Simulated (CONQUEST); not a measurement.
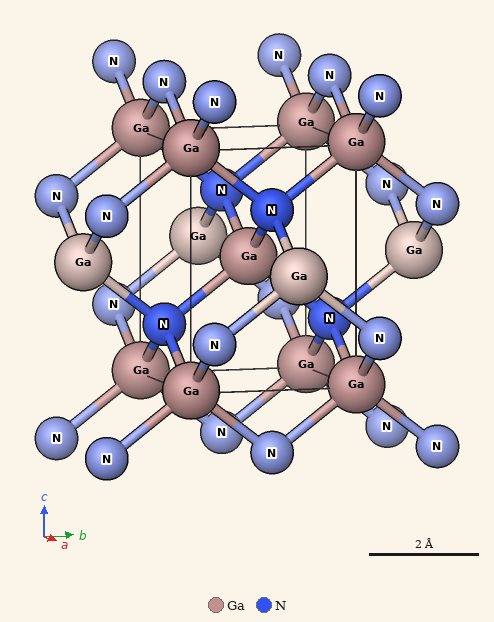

Figure 1. The structure as given in the input (ball-and-stick view of the cell of the calculation, seen slightly off an axis; neighbours outside the cell are drawn fainter). Near neighbours in the crystal (not all of them lie inside the picture): Ga has 4 N at 1.89 to 2.02 Å; N has 4 Ga at 1.89 to 2.02 Å.

**Converge calculation, with input and output: GaN**

The run: converge calculation of GaN (P1, 4 atoms in the cell). Method and program: Kohn-Sham DFT of a periodic cell, PBEsol, PseudoDojo NC PBEsol, no spin polarisation (CONQUEST 1.3).

The structure derives from a Materials Project entry. It belongs to a series of runs on one base structure; here: grid_cutoff = 80.

Input file:
```
IO.Title GaN
IO.Coordinates coords.dat
IO.FractionalAtomicCoords T
IO.Iprint 2
IO.Iprint_init 1
General.NumberOfSpecies 2
General.PseudopotentialType hamann
AtomMove.TypeOfRun static
AtomMove.FullStress T
Grid.GridCutoff 80
DM.SolutionMethod diagon
Diag.MPMesh T
Diag.GammaCentred T
Diag.MPMeshX 6
Diag.MPMeshY 6
Diag.MPMeshZ 4
Diag.kT 0.00183747
minE.SCTolerance 1e-6
SC.MaxIters 100
IO.AtomChargeOutput T
%block ChemicalSpeciesLabel
1 69.720 Ga
2 14.010 N
%endblock
```

Machine: 1 thread of Intel Xeon (Sapphire Rapids), 64 GiB of memory available, shared host.

Launch command:
```bash
OMP_NUM_THREADS=1 Conquest
```

The program's output:
```
Simulation cell dimensions:     6.0224 a0 x     6.0224 a0 x     8.5170 a0

      Atomic coordinates (a0)
         Atom         X         Y         Z  Species
            1    2.8836    3.0648    4.3453        1
            2    5.8949    0.0536    0.0868        1
            3    2.8452    0.0085    2.0589        2
            4    5.8564    3.0197    6.3174        2

         Monkhorst-Pack mesh:   6 x   6 x   4 gamma-centred
        This calculation includes non-local pseudopotentials,
         with a maximum core radius of      7.96143864

    Job title: GaN
    Job to be run: static calculation

    Ground state search:
      Support functions represented with PAO basis
      1:1 PAO to SF mapping
      Non-spin-polarised electrons
      Solving for the K matrix using diagonalisation
      Using Fermi-Dirac smearing

    Integration grid size:     32 x   32 x   36

    Integration grid spacing:  0.188 a0 x 0.188 a0 x 0.237 a0

    Number of species:  2
    --------------------------------------------------------
    |   #  mass (au)  Charge (e)  SF Rad (a0)  NSF  Label  |
    --------------------------------------------------------
    |   1     69.720      13.000        8.280   18  Ga     |
    |   2     14.010       5.000        5.915   13  N      |
    --------------------------------------------------------
          SCF tolerance:                 0.00000100
          SCF iterations:               100

    LibXC version:  6. 2. 2
    Using the GGA functional Perdew, Burke & Ernzerhof SOL
    Using the GGA functional Perdew, Burke & Ernzerhof SOL

           radial cut-off to be used is taken to be max PAO cut-off radius for this species:    7.961439

           greatest ang. mom. for making density from PAOs:  2

           radial cut-off to be used is taken to be max PAO cut-off radius for this species:    5.483972

           greatest ang. mom. for making density from PAOs:  2
    Minimum blocs/proc is      576. Maximum blocs/proc is      576
    set_atom_dens: In set_atomic_density, electrons :      36.000000000000
 matrix_size & matrix_size_padH =           62          62

    Screened ion int: energy:    -137.492115104821 Ha

    new_SC_potl: Starting.  Tolerance:  0.10000E-05

    PulayMixSC: Starting Pulay mixing, A_up =  0.500 A_dn =  0.500
    PulayMixSC: Spin non-polarised calculation.
          Harris-Foulkes Energy            :      -173.543446439513360 Ha
          (TS=0 as O(N) or entropic contribution is negligible)
          DFT Total Energy                 :      -173.184074887492727 Ha
          Total number of electrons        :        35.999999999999837
    PulayMixSC: Pulay iteration     1 residual:              0.74048E-02
          Harris-Foulkes Energy            :      -173.438751834080847 Ha
          GroundState Energy (E-(1/2)TS)   :      -173.438751842034435 Ha
          Free Energy (E-TS)               :      -173.438751849988023 Ha
          DFT Total Energy                 :      -173.369567197816139 Ha
          Total number of electrons        :        36.000021231862107
    PulayMixSC: Pulay iteration     2 residual:              0.42431E-02
          Harris-Foulkes Energy            :      -173.414573620120620 Ha
          (TS=0 as O(N) or entropic contribution is negligible)
          DFT Total Energy                 :      -173.413815053697874 Ha
          Total number of electrons        :        36.000027630066825
    PulayMixSC: Pulay iteration     3 residual:              0.10163E-02
          Harris-Foulkes Energy            :      -173.414071326101435 Ha
          (TS=0 as O(N) or entropic contribution is negligible)
          DFT Total Energy                 :      -173.414053581414976 Ha
          Total number of electrons        :        36.000041209580203
    PulayMixSC: Pulay iteration     4 residual:              0.73212E-04
          Harris-Foulkes Energy            :      -173.414059609735091 Ha
          (TS=0 as O(N) or entropic contribution is negligible)
          DFT Total Energy                 :      -173.414059621813777 Ha
          Total number of electrons        :        36.000041285652109
    PulayMixSC: Pulay iteration     5 residual:              0.18327E-04
          Harris-Foulkes Energy            :      -173.414059639685291 Ha
          (TS=0 as O(N) or entropic contribution is negligible)
          DFT Total Energy                 :      -173.414059631995144 Ha
          Total number of electrons        :        36.000041649817568
    PulayMixSC: Pulay iteration     6 residual:              0.32383E-05
          Harris-Foulkes Energy            :      -173.414059632756050 Ha
          (TS=0 as O(N) or entropic contribution is negligible)
          DFT Total Energy                 :      -173.414059632710746 Ha
          Total number of electrons        :        36.000041640254125
    PulayMixSC: Pulay iteration     7 residual:              0.13411E-06
    PulayMixSC: Reached SCF tolerance of  0.13411E-06 after      7 iterations
      | Number of electrons      =        36.000042
      |* band energy as 2Tr[K.H] =       -22.469895565153784 Ha
      |  screened ion-ion energy =      -137.492115104820869 Ha
      |  Ha correction           =         0.380012963461819 Ha
      |  XC correction           =       -13.832058005992426 Ha
      |* Harris-Foulkes energy   =      -173.414059632756050 Ha
      |* DFT total energy        =      -173.414059632710746 Ha
      |  estimated accuracy      =        -0.000000000045304 Ha

    force: Forces on atoms (Ha/a0)
    force:  Atom   X              Y              Z
    force:     1  -0.0070335390  -0.0041166725  -0.0207454773
    force:     2  -0.0070335390  -0.0041166725  -0.0207454773
    force:     3   0.0067487667   0.0039573534   0.0213542783
    force:     4   0.0067487667   0.0039573534   0.0213542783

    force: Maximum force :        0.02135428(Ha/a0) on atom         4 in z direction
    force: Force Residual:        0.02251671 Ha/a0
    force: Total stress:         -9.37311405    -0.05597123    -1.77540191 GPa
                            -0.05597123     1.75797921     1.04548119
                            -1.77540191     1.04548119    -3.11750169
    force: Average pressure:      3.57754551 GPa

    force: Finished force
    get_E_and_F: Change in energy during last step of electronic optimisation:  0.69292E-08

    BIBLIOGRAPHY: Please consider citing the following references in the conquest.bib file

    CONQUEST:         Bowler2002pt, Miyazaki2004, Nakata2020
    Basis:            Bowler2019
    DM:               Bowler:2006xr
    Pseudopotentials: Hamann2013, Bowler2019
    XC references from LibXC:
```

File coords.dat:
```
    6.0224269986     0.0000000000     0.0000000000
    0.0000000000     6.0224269986     0.0000000000
    0.0000000000     0.0000000000     8.5169979397
4
  0.4788175000   0.5089045000   0.5101955000 1 T T T
  0.9788175000   0.0089045000   0.0101955000 1 T T T
  0.4724305000   0.0014145000   0.2417425000 2 T T T
  0.9724305000   0.5014145000   0.7417425000 2 T T T
```

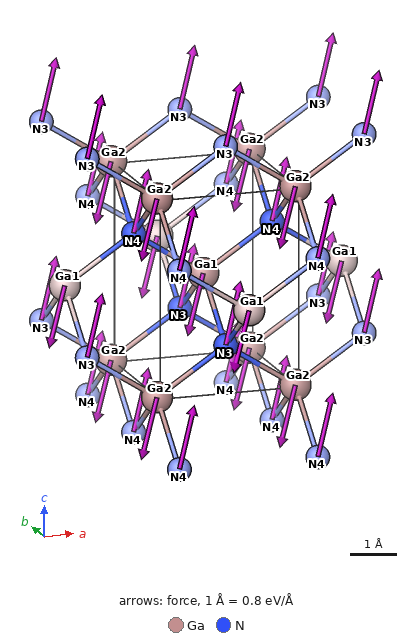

Figure 2. Forces on the atoms as pink arrows (ball-and-stick view of the cell of the calculation, seen slightly off an axis; neighbours outside the cell are drawn fainter; atoms are numbered from 1 in the order of the input). The largest act on N3, N4 (1.17 eV/Å); Ga1, Ga2 (1.15 eV/Å). The geometry is not a stationary point of this energy.

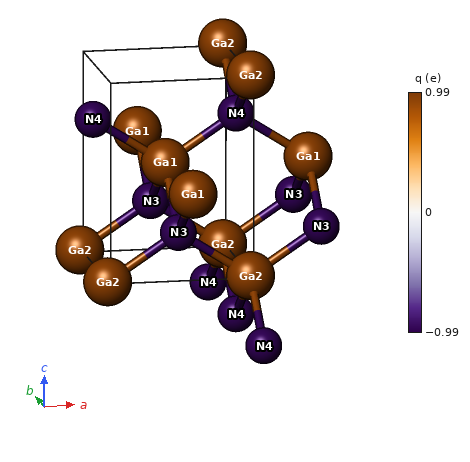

Figure 3. Mulliken charges, as the colour of each atom (ball-and-stick view of the cell of the calculation, seen slightly off an axis; bonded neighbours outside the cell are drawn too; atoms are numbered from 1 in the order of the input). By element: Ga +0.94 and N −0.94 e.

Summary:

| quantity | value |
| --- | --- |
| outcome | converged |
| space group (tolerance 0.01 Å) | P1 (1) |
| electrons treated | 36 |
| free energy | −4718.8370 eV |
| Fermi energy of the self-consistent step | −5.974 eV |
| gap on the k-point mesh | 1.63 eV |
| pressure | 3.58 GPa |
| largest force (length of the vector) | 1.169 eV/Å |
| wall time | 71 s |
| peak memory | 0.58 GiB |
